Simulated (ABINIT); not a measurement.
# TlBi₂ seen along its three axes

TlBi₂ (space group P6/mmm, No. 191), with a = 5.564 Å and c = 3.314 Å. The picture shows the structure after relaxing cell and atoms with LDA in ABINIT.

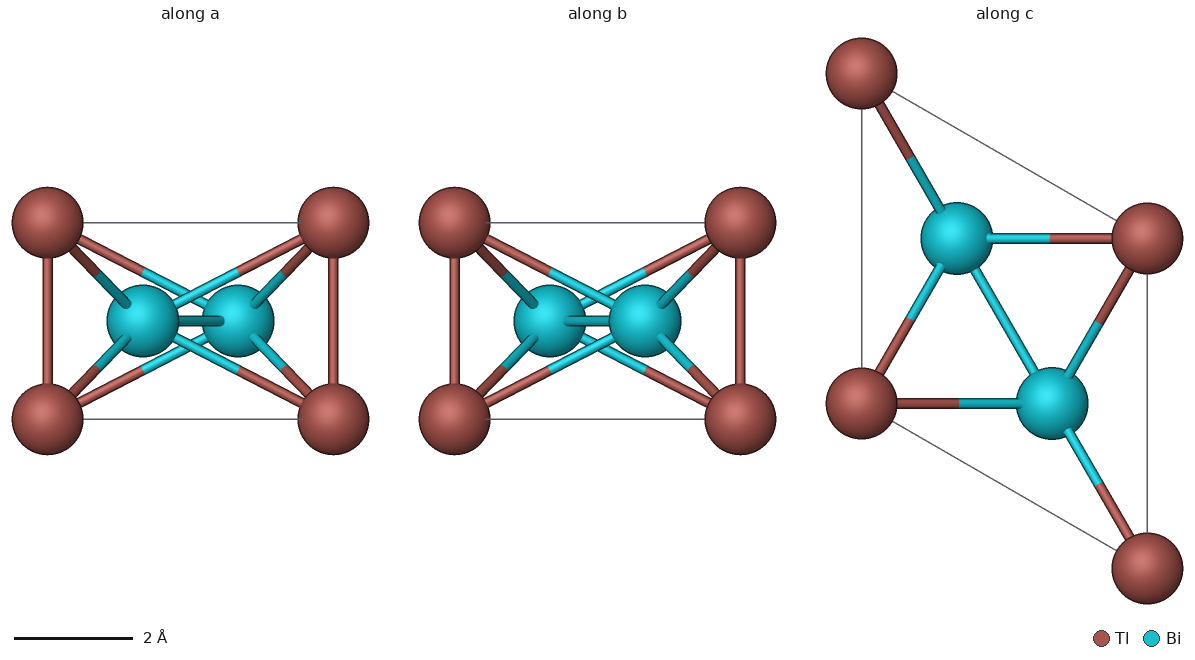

Down c the outline of the cell is a rhombus with angles of 60° and 120°, 5.56 Å on a side. The other two views show the cell's height c = 3.31 Å.

Atoms that lie behind one another merge in such a view: the 10 balls drawn show at 6 places down a, 6 places down b and 6 places down c.

The run (ABINIT, relax cell and atoms, LDA, TlBi2, 3 atoms, k-mesh 6×6×8, cutoff 544.2 eV) took 3.8 min on 8 MPI ranks of Intel Xeon at 2.70GHz, shared host.
